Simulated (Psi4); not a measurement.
# wB97M-V/cc-pVDZ run of C2H4Cl2 (1,1-dichloroethane)

What is the vertical ionisation energy of C2H4Cl2 (1,1-dichloroethane) at wB97M-V/cc-pVDZ? Input form: a Python script.

The results are computed with Psi4 1.11.

2 further runs of the same task are left out: 2 set aside as unsound or not needed.

**Measured values to compare with.**

From NIST CCCBDB, for the gas: dipole moment 2.06 D.

The results are compared with them further down.

## (1) The molecule

C2H4Cl2 has 8 atoms, charge 0, and is taken as a singlet. As SMILES, `CC(Cl)Cl`. The shape is that of a PBE0-D4/def2-TZVP optimisation.

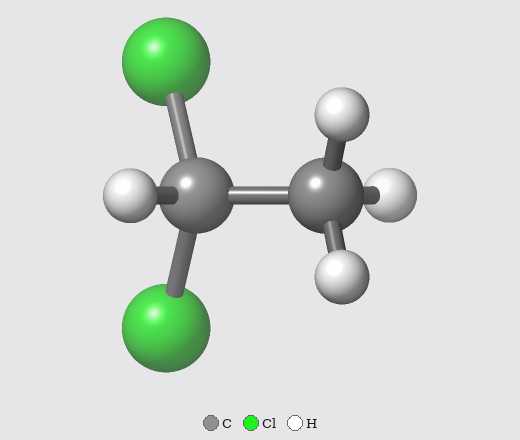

Viewed from a chosen angle; carbon grey, chlorine green, hydrogen white.

## (2) A single-point energy at wB97M-V/cc-pVDZ

File c2h4cl2.xyz:

```xyz
8
C2H4Cl2
C      0.213020     0.798120    -0.002120
C     -0.185930    -0.645420     0.131760
Cl     1.107800    -1.715690    -0.450970
Cl    -1.697540    -0.967710    -0.745710
H      0.389570     1.047800    -1.048450
H     -0.583060     1.435840     0.385990
H      1.127130     0.979860     0.565730
H     -0.370980    -0.932790     1.163760
```

File run.py:

```python
import psi4

psi4.set_memory('2200 MB')
psi4.set_num_threads(1)
psi4.core.set_output_file('run.log', False)

with open('c2h4cl2.xyz') as f:
    atoms = ''.join(f.readlines()[2:])
molecule = psi4.geometry('0 1\n' + atoms + 'symmetry c1')

psi4.set_options({
    'puream': True,
    'e_convergence': 1e-09,
    'd_convergence': 1e-08,
    'scf_type': 'pk',
    'dft_radial_points': 99,
    'dft_spherical_points': 590,
})

E = psi4.energy('wb97m-v/cc-pVDZ')
print('E =', round(E, 9))
```

On the command line:

```
$ python run.py
```

run.log (excerpt; [...] marks lines left out):

```text
[...]
  Running in c1 symmetry.
[...]
  Nuclear repulsion =  209.822857765772625
[...]
  Multiplicity = 1
[...]
  Nalpha       = 25
  Nbeta        = 25
[...]
    Number of basis functions: 84
[...]
   @RKS iter   1:  -998.85367123024128   -1.38734e-01   4.75562e-03 DIIS/ADIIS
[...]
   @RKS iter  11:  -998.94061345345972   -8.52651e-12   6.99839e-09 DIIS
[...]
    Orbital Energies [Eh]
    ---------------------
    Doubly Occupied:
       1A   -101.880924     2A   -101.880924     3A    -10.479508
       4A    -10.377165     5A     -9.647372     6A     -9.647336
       7A     -7.352162     8A     -7.352162     9A     -7.342759
      10A     -7.342758    11A     -7.342530    12A     -7.342528
      13A     -1.034890    14A     -0.943071    15A     -0.869863
      16A     -0.730161    17A     -0.601603    18A     -0.574541
      19A     -0.545336    20A     -0.494762    21A     -0.489597
      22A     -0.423150    23A     -0.417434    24A     -0.398303
      25A     -0.395777
[...]
  @RKS Final Energy:  -998.94061345345972
   => Energetics <=
    Nuclear Repulsion Energy =            209.8228577657726248
    One-Electron Energy =               -1793.1362135332733487
    Two-Electron Energy =                 636.3535932237931547
    DFT Exchange-Correlation Energy =     -52.1823472013581267
    Empirical Dispersion Energy =           0.0000000000000000
    VV10 Nonlocal Energy =                  0.2014962916060196
    Total Energy =                       -998.9406134534597186
[...]
 Multipole Moments:
 ------------------------------------------------------------------------------------
     Multipole            Electronic (a.u.)      Nuclear  (a.u.)        Total (a.u.)
 ------------------------------------------------------------------------------------
 L = 1.  Multiply by 2.5417464519 to convert [e a0] to [Debye]
 Dipole X            :         -1.3413665            1.4538219            0.1124554
 Dipole Y            :         -5.9609119            6.5811276            0.6202157
 Dipole Z            :         -2.3603125            2.8639390            0.5036265
 Magnitude           :                                                    0.8068168
[...]
```

The script printed:

```text
E = -998.940613453
```

Run time: 2.9 min. Hardware: 1 thread of AMD EPYC 7R43 (Zen 3), shared host; peak memory 1.3 GiB.

## (3) The doublet cation at the same level

File job.py:

```python
import psi4

psi4.set_memory('2200 MB')
psi4.set_num_threads(1)
psi4.core.set_output_file('c2h4cl2.out', False)

geom = psi4.geometry("""
1 2
C
C 1 1.503627
Cl 2 1.777298 1 110.84227
Cl 2 1.777298 1 110.84208 3 -122.91601
H 1 1.090099 2 110.3849 4 -61.4606
H 1 1.091357 5 109.00453 2 -120.45437
H 1 1.091366 5 109.00346 6 -119.09256
H 2 1.087129 1 112.54827 5 179.99766
symmetry c1
no_reorient
no_com
""")

options = {'reference': 'uks', 'puream': True, 'e_convergence': 1e-09, 'd_convergence': 1e-08, 'scf_type': 'pk', 'dft_radial_points': 99, 'dft_spherical_points': 590, 'maxiter': 100}
psi4.set_options(options)

energy_value, wavefunction = psi4.energy('wb97m-v/cc-pVDZ', return_wfn=True)
print('E =', round(energy_value, 9))
for k, v in sorted(psi4.core.scalar_variables().items()):
    print(f'{k:45s} {v:18.10f}')
```

On the command line:

```
$ python job.py
```

c2h4cl2.out (excerpt; [...] marks lines left out):

```text
[...]
  Running in c1 symmetry.
[...]
  Nuclear repulsion =  209.822871830091458
[...]
  Multiplicity = 2
[...]
  Nalpha       = 25
  Nbeta        = 24
[...]
    Number of basis functions: 84
[...]
   @UKS iter   1:  -998.44294992660753    2.71987e-01   4.73572e-03 ADIIS/DIIS
[...]
   @UKS iter  17:  -998.53156319946356   -8.86757e-12   9.69201e-09 DIIS
[...]
   @S^2 Observed:                7.519891079E-01
[...]
    Orbital Energies [Eh]
    ---------------------
    Alpha Occupied:
       1A   -102.163598     2A   -102.163597     3A    -10.733864
       4A    -10.591438     5A     -9.927778     6A     -9.927740
       7A     -7.630932     8A     -7.630931     9A     -7.630122
      10A     -7.630120    11A     -7.620645    12A     -7.620644
      13A     -1.296575    14A     -1.211958    15A     -1.103819
      16A     -0.972266    17A     -0.846444    18A     -0.814684
      19A     -0.783484    20A     -0.716004    21A     -0.710806
      22A     -0.683405    23A     -0.673925    24A     -0.664719
      25A     -0.651257
    Alpha Virtual:
[...]
  @UKS Final Energy:  -998.53156319946356
   => Energetics <=
    Nuclear Repulsion Energy =            209.8228718300914579
    One-Electron Energy =               -1780.3256732656066106
    Two-Electron Energy =                 623.7600131539127233
    DFT Exchange-Correlation Energy =     -51.9877187521034401
    Empirical Dispersion Energy =           0.0000000000000000
    VV10 Nonlocal Energy =                  0.1989438342423772
    Total Energy =                       -998.5315631994635623
[...]
 Multipole Moments:
 ------------------------------------------------------------------------------------
     Multipole            Electronic (a.u.)      Nuclear  (a.u.)        Total (a.u.)
 ------------------------------------------------------------------------------------
 L = 1.  Multiply by 2.5417464519 to convert [e a0] to [Debye]
 Dipole X            :         -2.4767248            3.0480507            0.5713258
 Dipole Y            :         -1.3470663            1.6578260            0.3107597
 Dipole Z            :          5.8690832           -6.4488755           -0.5797923
 Magnitude           :                                                    0.8712887
[...]
```

Standard output:

```text
E = -998.531563199
CURRENT ENERGY                                   -998.5315631995
CURRENT REFERENCE ENERGY                         -998.5315631995
DD SOLVATION ENERGY                                 0.0000000000
DFT FUNCTIONAL TOTAL ENERGY                      -998.5315631995
DFT TOTAL ENERGY                                 -998.5315631995
DFT VV10 ENERGY                                     0.1989438342
DFT XC ENERGY                                     -51.9877187521
GRID ELECTRONS ALPHA                               25.0000001712
GRID ELECTRONS BETA                                24.0000002010
GRID ELECTRONS TOTAL                               49.0000003723
NUCLEAR REPULSION ENERGY                          209.8228718301
ONE-ELECTRON ENERGY                             -1780.3256732656
PCM POLARIZATION ENERGY                             0.0000000000
PE ENERGY                                           0.0000000000
SCF ITERATION ENERGY                             -998.5315631995
SCF ITERATIONS                                     17.0000000000
SCF TOTAL ENERGY                                 -998.5315631995
TWO-ELECTRON ENERGY                               623.7600131539
XC GRID RADIAL POINTS                              99.0000000000
XC GRID SPHERICAL POINTS                          590.0000000000
XC GRID TOTAL POINTS                           434259.0000000000
```

It took 4.5 min on 1 thread of AMD EPYC 7R43 (Zen 3), shared host; peak memory 1.3 GiB.

## (4) What came out

Level: wB97M-V/cc-pVDZ.

| quantity | value |
| --- | --- |
| singlet C2H4Cl2: total energy | -998.94061 Eh |
| singlet C2H4Cl2: dipole moment | 2.05 D |
| singlet C2H4Cl2: HOMO energy | -10.77 eV |
| singlet C2H4Cl2: LUMO energy | 2.59 eV |
| singlet C2H4Cl2: HOMO–LUMO gap | 13.36 eV |
| doublet cation: total energy | -998.53156 Eh |
| doublet cation: HOMO energy (highest over α and β) | -16.88 eV |
| doublet cation: LUMO energy (lowest over α and β) | -11.42 eV |
| doublet cation: ⟨S²⟩ | 0.752 |
| vertical ionisation energy (to the doublet cation) | 11.131 eV |

In words: The vertical ionisation energy comes to 11.13 eV (257 kcal/mol). −ε(HOMO) before ionisation, 10.77 eV, is 0.36 eV below this ionisation energy. At wB97M-V/cc-pVDZ: Experiment gives 2.06 D for the dipole moment (NIST CCCBDB), so the computed value is within 0.01 D.
